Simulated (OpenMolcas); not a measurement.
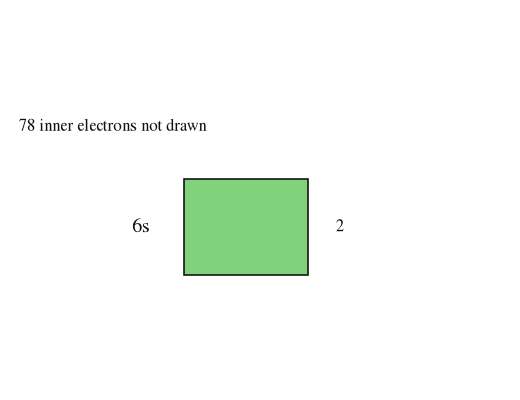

Figure 1. The outer shells of the leading configuration of the lowest level: a box for each of the 2l + 1 orbitals, shaded by the share of the shell that is filled, with the electron count at the right.

At⁵⁺: multiconfigurational calculation

- system: At⁵⁺.
- method: state-averaged SS-RASPT2, IPEA shift 0, imaginary shift 0.1 hartree, closed shells 5d correlated, active space 2 electrons in the shells 6s 6p 6d; RAS3 6d with at most 2 electrons, basis ANO-RCC-VTZP, DKH2 scalar Hamiltonian, spin-orbit coupling by RASSI with atomic mean-field integrals (OpenMolcas)

## The input
```
&GATEWAY
Coord
1

At 0.0 0.0 0.0
Basis=ANO-RCC-VTZP
Group=XYZ
NoMove
AngMom=0.0 0.0 0.0
AMFI
&SEWARD
&RASSCF
FileOrb=start.orb
Symmetry=1
Spin=3
nActEl=2 0 0
Inactive=20 19
Ras2=1 3
CIRoot=3 3 1
SDav=3
CIMx=300
Iter=120 100
PrWF=0.3
OrbListing=Nothing
MaxOrb=0
Atom
>>> COPY $Project.JobIph JOBPRE
&RASSCF
FileOrb=start.orb
Symmetry=1
Spin=3
nActEl=2 0 2
Inactive=20 19
Ras2=1 3
Ras3=5 0
CIRoot=3 3 1
SDav=18
CIMx=300
Iter=120 100
PrWF=0.3
OrbListing=Nothing
MaxOrb=0
Thrs=2.0e-7 1.0e-1 5.0e-4
Atom
>>> COPY $Project.JobIph JOB001
&RASSCF
FileOrb=start.orb
Symmetry=1
Spin=1
nActEl=2 0 2
Inactive=20 19
Ras2=1 3
Ras3=5 0
CIRoot=7 7 1
SDav=27
CIMx=300
Iter=120 100
PrWF=0.3
OrbListing=Nothing
MaxOrb=0
Thrs=2.0e-7 1.0e-1 5.0e-4
Atom
>>> COPY $Project.JobIph JOB002
&RASSCF
FileOrb=start.orb
Symmetry=2
Spin=3
nActEl=2 0 2
Inactive=20 19
Ras2=1 3
Ras3=5 0
CIRoot=3 3 1
SDav=18
CIMx=300
Iter=120 100
PrWF=0.3
OrbListing=Nothing
MaxOrb=0
Thrs=2.0e-7 1.0e-1 5.0e-4
Atom
>>> COPY $Project.JobIph JOB003
&RASSCF
FileOrb=start.orb
Symmetry=2
Spin=1
nActEl=2 0 2
Inactive=20 19
Ras2=1 3
Ras3=5 0
CIRoot=3 3 1
SDav=18
CIMx=300
Iter=120 100
PrWF=0.3
OrbListing=Nothing
MaxOrb=0
Thrs=2.0e-7 1.0e-1 5.0e-4
Atom
>>> COPY $Project.JobIph JOB004
&RASSI
NrOfJobIphs=4 3 7 3 3
1 2 3
1 2 3 4 5 6 7
1 2 3
1 2 3
IphNames
JOB001
JOB002
JOB003
JOB004
EJob
SpinOrbit
DIPRint=1.0
SOCoupling=1000.0
Subsets=2
MEES
Property=10
'ANGMOM' 1 'ANGMOM' 2 'ANGMOM' 3 'MLTPL  1' 1 'MLTPL  1' 2 'MLTPL  1' 3
'AMFI' 1 'AMFI' 2 'AMFI' 3 'MLTPL  2' 6
SOProperty=3
'ANGMOM' 1 'ANGMOM' 2 'ANGMOM' 3
>>> COPY JOB001 $Project.JobIph
&CASPT2
Multistate=3 1 2 3
Frozen=15 19
IPEA=0.0
Imaginary=0.1
MaxIter=60
WThr=0.0 0.3 0.05
PrWF=0.5
NoMix
>>> COPY JOB002 $Project.JobIph
&CASPT2
Multistate=7 1 2 3 4 5 6 7
Frozen=15 19
IPEA=0.0
Imaginary=0.1
MaxIter=60
WThr=0.0 0.3 0.05
PrWF=0.5
NoMix
>>> COPY JOB003 $Project.JobIph
&CASPT2
Multistate=3 1 2 3
Frozen=15 19
IPEA=0.0
Imaginary=0.1
MaxIter=60
WThr=0.0 0.3 0.05
PrWF=0.5
NoMix
>>> COPY JOB004 $Project.JobIph
&CASPT2
Multistate=3 1 2 3
Frozen=15 19
IPEA=0.0
Imaginary=0.1
MaxIter=60
WThr=0.0 0.3 0.05
PrWF=0.5
NoMix
```

The file start.orb holds starting orbitals from an earlier step. A driver script formed the levels outside the program, from RASSI's spin-orbit matrix and the CASPT2 energies (for multi-state variants, the effective Hamiltonian), averaged over the components of each term or state. The log and the time are those of the CASPT2 step.

## Log (extracts)
```
--- CASPT2 ---
Orbital specifications:
      -----------------------

      Symmetry species                           1   2
                                                ag  au
      Frozen orbitals                           15  19
      Inactive orbitals                          5   0
      Active orbitals                            6   3
      Secondary orbitals                        25  20
      Deleted orbitals                           0   0
      Number of basis functions                 51  42
Type of calculation                        MS-CASPT2
      Fock operator                              state-specific
      IPEA shift                                 0.00
      Real shift                                 0.00
      Imaginary shift                            0.10
      The input orbitals will be transformed to quasi-canonical
Reference energy:      -22839.2175673929
      E2 (Non-variational):      -0.3850998468
      Shift correction:          -0.0001290926
      E2 (Variational):          -0.3852289395
      Total energy:          -22839.6027963323
      Residual norm:              0.0000003209
      Reference weight:           0.94181
      Contributions to the CASPT2 correlation energy
      Active & Virtual Only:         -0.0012235380
      One Inactive Excited:          -0.0980205303
      Two Inactive Excited:          -0.2858557785
Reference energy:      -22839.2175673922
      E2 (Non-variational):      -0.3850998468
      Shift correction:          -0.0001290926
      E2 (Variational):          -0.3852289394
      Total energy:          -22839.6027963316
      Residual norm:              0.0000003209
      Reference weight:           0.94181
      Contributions to the CASPT2 correlation energy
      Active & Virtual Only:         -0.0012235380
      One Inactive Excited:          -0.0980205303
      Two Inactive Excited:          -0.2858557785
::    CASPT2 Root  1     Total energy: -22839.60279633
::    CASPT2 Root  2     Total energy: -22839.60279633
::    CASPT2 Root  3     Total energy: -22839.60279633
::    MS-CASPT2 Root  1     Total energy: -22839.60279633
::    MS-CASPT2 Root  2     Total energy: -22839.60279633
::    MS-CASPT2 Root  3     Total energy: -22839.60279633
--- CASPT2 ---
Orbital specifications:
      -----------------------

      Symmetry species                           1   2
                                                ag  au
      Frozen orbitals                           15  19
      Inactive orbitals                          5   0
      Active orbitals                            6   3
      Secondary orbitals                        25  20
      Deleted orbitals                           0   0
      Number of basis functions                 51  42
Type of calculation                        MS-CASPT2
      Fock operator                              state-specific
      IPEA shift                                 0.00
      Real shift                                 0.00
      Imaginary shift                            0.10
      The input orbitals will be transformed to quasi-canonical
Reference energy:      -22840.3896334535
      E2 (Non-variational):      -0.4048182022
      Shift correction:          -0.0001022884
      E2 (Variational):          -0.4049204907
      Total energy:          -22840.7945539442
      Residual norm:              0.0000006285
      Reference weight:           0.94346
      Contributions to the CASPT2 correlation energy
      Active & Virtual Only:         -0.0053183616
      One Inactive Excited:          -0.1147833667
      Two Inactive Excited:          -0.2847164739
Reference energy:      -22839.2551752690
      E2 (Non-variational):      -0.3560141864
      Shift correction:          -0.0000973972
      E2 (Variational):          -0.3561115836
      Total energy:          -22839.6112868526
      Residual norm:              0.0000002836
      Reference weight:           0.95009
      Contributions to the CASPT2 correlation energy
      Active & Virtual Only:         -0.0010667408
      One Inactive Excited:          -0.0696823201
      Two Inactive Excited:          -0.2852651255
::    CASPT2 Root  1     Total energy: -22840.79455394
::    CASPT2 Root  2     Total energy: -22839.61128685
::    CASPT2 Root  3     Total energy: -22839.61128734
::    CASPT2 Root  4     Total energy: -22839.61128685
::    CASPT2 Root  5     Total energy: -22839.61128685
::    CASPT2 Root  6     Total energy: -22839.61129115
::    CASPT2 Root  7     Total energy: -22839.49006389
::    MS-CASPT2 Root  1     Total energy: -22840.79710608
::    MS-CASPT2 Root  2     Total energy: -22839.61129189
::    MS-CASPT2 Root  3     Total energy: -22839.61128734
::    MS-CASPT2 Root  4     Total energy: -22839.61128685
::    MS-CASPT2 Root  5     Total energy: -22839.61128685
::    MS-CASPT2 Root  6     Total energy: -22839.61128685
::    MS-CASPT2 Root  7     Total energy: -22839.48751102
--- CASPT2 ---
Orbital specifications:
      -----------------------

      Symmetry species                           1   2
                                                ag  au
      Frozen orbitals                           15  19
      Inactive orbitals                          5   0
      Active orbitals                            6   3
      Secondary orbitals                        25  20
      Deleted orbitals                           0   0
      Number of basis functions                 51  42
Type of calculation                        MS-CASPT2
      Fock operator                              state-specific
      IPEA shift                                 0.00
      Real shift                                 0.00
      Imaginary shift                            0.10
      The input orbitals will be transformed to quasi-canonical
Reference energy:      -22839.8749512452
      E2 (Non-variational):      -0.3700047721
      Shift correction:          -0.0000907025
      E2 (Variational):          -0.3700954746
      Total energy:          -22840.2450467198
      Residual norm:              0.0000001378
      Reference weight:           0.94946
      Contributions to the CASPT2 correlation energy
      Active & Virtual Only:         -0.0009309203
      One Inactive Excited:          -0.0837960206
      Two Inactive Excited:          -0.2852778313
Reference energy:      -22839.8749512452
      E2 (Non-variational):      -0.3700047721
      Shift correction:          -0.0000907025
      E2 (Variational):          -0.3700954746
      Total energy:          -22840.2450467198
      Residual norm:              0.0000001378
      Reference weight:           0.94946
      Contributions to the CASPT2 correlation energy
      Active & Virtual Only:         -0.0009309203
      One Inactive Excited:          -0.0837960206
      Two Inactive Excited:          -0.2852778313
::    CASPT2 Root  1     Total energy: -22840.24504672
::    CASPT2 Root  2     Total energy: -22840.24504672
::    CASPT2 Root  3     Total energy: -22840.24504672
::    MS-CASPT2 Root  1     Total energy: -22840.24504672
::    MS-CASPT2 Root  2     Total energy: -22840.24504672
::    MS-CASPT2 Root  3     Total energy: -22840.24504672
--- CASPT2 ---
Orbital specifications:
      -----------------------

      Symmetry species                           1   2
                                                ag  au
      Frozen orbitals                           15  19
      Inactive orbitals                          5   0
      Active orbitals                            6   3
      Secondary orbitals                        25  20
      Deleted orbitals                           0   0
      Number of basis functions                 51  42
Type of calculation                        MS-CASPT2
      Fock operator                              state-specific
      IPEA shift                                 0.00
      Real shift                                 0.00
      Imaginary shift                            0.10
      The input orbitals will be transformed to quasi-canonical
Reference energy:      -22839.7046112718
      E2 (Non-variational):      -0.4242171311
      Shift correction:          -0.0001557713
      E2 (Variational):          -0.4243729024
      Total energy:          -22840.1289841742
      Residual norm:              0.0000004855
      Reference weight:           0.93361
      Contributions to the CASPT2 correlation energy
      Active & Virtual Only:         -0.0058196415
      One Inactive Excited:          -0.1332223710
      Two Inactive Excited:          -0.2851751186
Reference energy:      -22839.7046112718
      E2 (Non-variational):      -0.4242171311
      Shift correction:          -0.0001557713
      E2 (Variational):          -0.4243729024
      Total energy:          -22840.1289841742
      Residual norm:              0.0000004855
      Reference weight:           0.93361
      Contributions to the CASPT2 correlation energy
      Active & Virtual Only:         -0.0058196415
      One Inactive Excited:          -0.1332223710
      Two Inactive Excited:          -0.2851751186
::    CASPT2 Root  1     Total energy: -22840.12898417
::    CASPT2 Root  2     Total energy: -22840.12898417
::    CASPT2 Root  3     Total energy: -22840.12898417
::    MS-CASPT2 Root  1     Total energy: -22840.12898417
::    MS-CASPT2 Root  2     Total energy: -22840.12898417
::    MS-CASPT2 Root  3     Total energy: -22840.12898417
```

## Spin-orbit levels, grouped by J and assigned

| Configuration | Level | E (eV) | LS purity (%) | Landé g |
| --- | --- | --- | --- | --- |
| 6s² | ¹S₀ | 0 | 100 | – |
| 6s 6p | ³P°₀ | 11.94 | 100 | – |
| 6s 6p | ³P°₁ | 12.72 | 88 | 1.442 |
| 6s 6p | ³P°₂ | 16.47 | 100 | 1.501 |
| 6s 6p | ¹P°₁ | 18.85 | 88 | 1.060 |
| 6p² | ³P₀ | 27.50 | 80 | – |

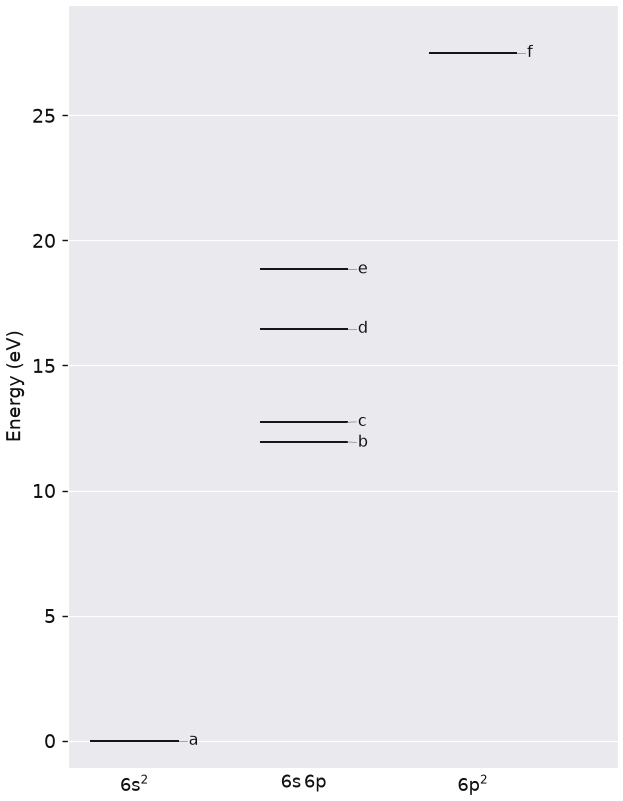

Figure 2. The lowest computed levels of At⁵⁺, 6 of them lettered. a: 6s² ¹S₀ at 0; b: 6s 6p ³P°₀ at 11.9 eV; c: 6s 6p ³P°₁ at 12.7 eV; d: 6s 6p ³P°₂ at 16.5 eV; e: 6s 6p ¹P°₁ at 18.8 eV; f: 6p² ³P₀ at 27.5 eV.

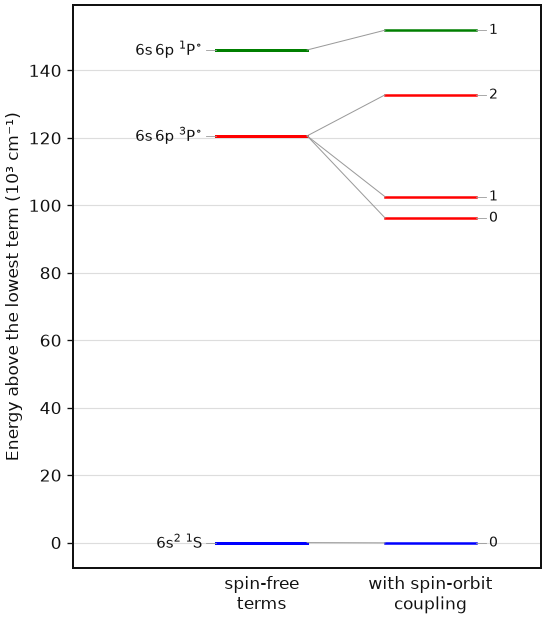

Figure 3. Terms of At VI (At⁵⁺) without and with spin-orbit coupling; numbers at the right are J. 6s² ¹S (at 0) gives the one level J = 0; 6s 6p ³P° (at 121,000 cm⁻¹) splits over 36,500 cm⁻¹ into J = 0, 1, 2 from the bottom up (normal); 6s 6p ¹P° (at 146,000 cm⁻¹) gives the one level J = 1. The ground level lies 71.3 cm⁻¹ below the lowest term.

## Key numbers

```tsv
quantity	value
outcome	converged
lowest level	6s² ¹S₀
first excited level	6s 6p ³P°₀, 96,328 cm⁻¹
energy of the lowest spin-free term	−22840.79455 hartree
energy of the lowest spin-orbit level	−22840.79488 hartree
CASPT2 correlation energy	−0.4049 hartree
largest spread among components of a term	0.9 cm⁻¹
lowest reference weight	0.931
hardware	1 CPU thread, shared host
wall time	12 s
```

## Notes

The run is of multi-state type; this report uses its single-state energies. Limits: extra active shells serve correlation only, their own levels not computed; spin-orbit splittings of 6p ions too small; only configurations of the active space are included.
